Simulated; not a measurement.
FeS2 (Pnnm): least direct gap against volume

The cell of FeS2 (Pnnm) is scaled evenly and the response computed anew at each volume, on one mesh. The atoms keep their fractional positions.

Symmetry: Pnnm, No. 58, orthorhombic system. Conventional cell: a = 4.440 Å, b = 5.390 Å, c = 3.370 Å, α = 90.00°, β = 90.00°, γ = 90.00°. Fe on site a has 6 S at 2.21 to 2.24 Å as nearest neighbours. Around S on site g lie 3 Fe at 2.21 to 2.24 Å and 1 S at 2.25 Å.

Method: PBE, independent particles, k-mesh 8×6×10 with interpolation inside its cells, Gaussian parameter 0.1 eV.

Launch of the response step: `dft run input.yaml --threads 4 --pin off --max-ram 8192MiB --backend cpu --events-out ev --progress --plain --runs-dir out`. The series took 18.3 min in all, on 4 threads of AMD EPYC (Zen 3), on a shared host.

```
V/V₀  V (Å³, primitive cell)  least direct gap (eV)
0.94                   75.81                 1.3003
0.96                   77.42                 1.2560
0.98                   79.04                 1.2135
1.00                   80.65                 1.1726
1.02                   82.26                      ?
1.04                   83.88                 1.0763
1.06                   85.49                 1.0169
```

For small changes the quantity should be close to linear in ln V.

Working, on the rows shown:

| x = ln(V/V₀) | y = least direct gap |
| --- | --- |
| -0.0618754 | 1.3003 |
| -0.040822 | 1.256 |
| -0.0202027 | 1.2135 |
| 0 | 1.1726 |
| 0.0392207 | 1.0763 |
| 0.0582689 | 1.0169 |

Means: x̄ = -0.0042351, ȳ = 1.1726. Σ(x − x̄)(y − ȳ) = -0.02498, Σ(x − x̄)² = 0.01073. Slope = -0.02498 / 0.01073 = -2.328; intercept = ȳ − slope · x̄ = 1.1627. The line misses the rows shown by up to 0.01 eV, in a bent pattern, so a parabola y = c₀ + c₁x + c₂x² is fitted. The sums Σx = -0.025410484, Σx² = 0.01083668, Σx³ = -5.4996726e-05, Σx⁴ = 3.1495593e-05, Σy = 7.0356, Σxy = -0.054778092 and Σx²y = 0.012674895 in the three normal equations give c₀ = 1.1708, c₁ = -2.332, c₂ = -4.481; the parabola misses the rows by at most 0.0038 eV.

Question: What does the fit predict for the withheld row, and how well does it do?

Answer: At x = 0.019803 the parabola gives y = 1.1229 eV. The run gave 1.1277 eV, so the interpolation is off by 0.0048 eV, 1.7 % of the range in the table.

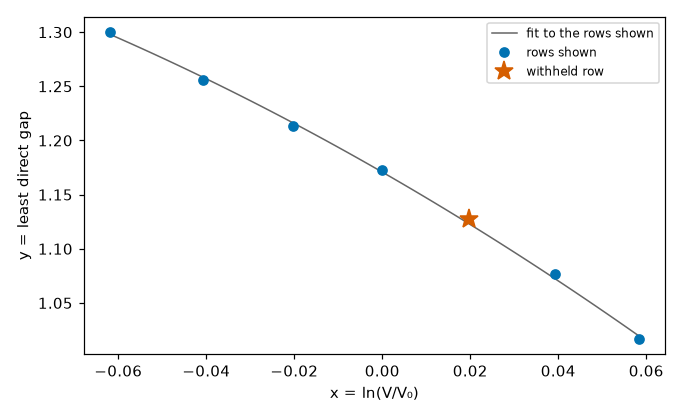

Between the rows on either side of x = 0 the slope is (1.1277 − 1.2135) / (0.019803 − (-0.020203)) = -2.145. That is a volume deformation potential of -2.1 eV: the least direct gap on this mesh widens by 21 meV for each per cent of compression. The cell comes from an older database entry, whose edges can be off by a per cent or so. PBE gaps are as a rule too small.

[Logs are printed without paths, hosts, clocks, repeated set-up lines and the standing remarks that a program may print on its own settings, such as how far it seeks lower states.]
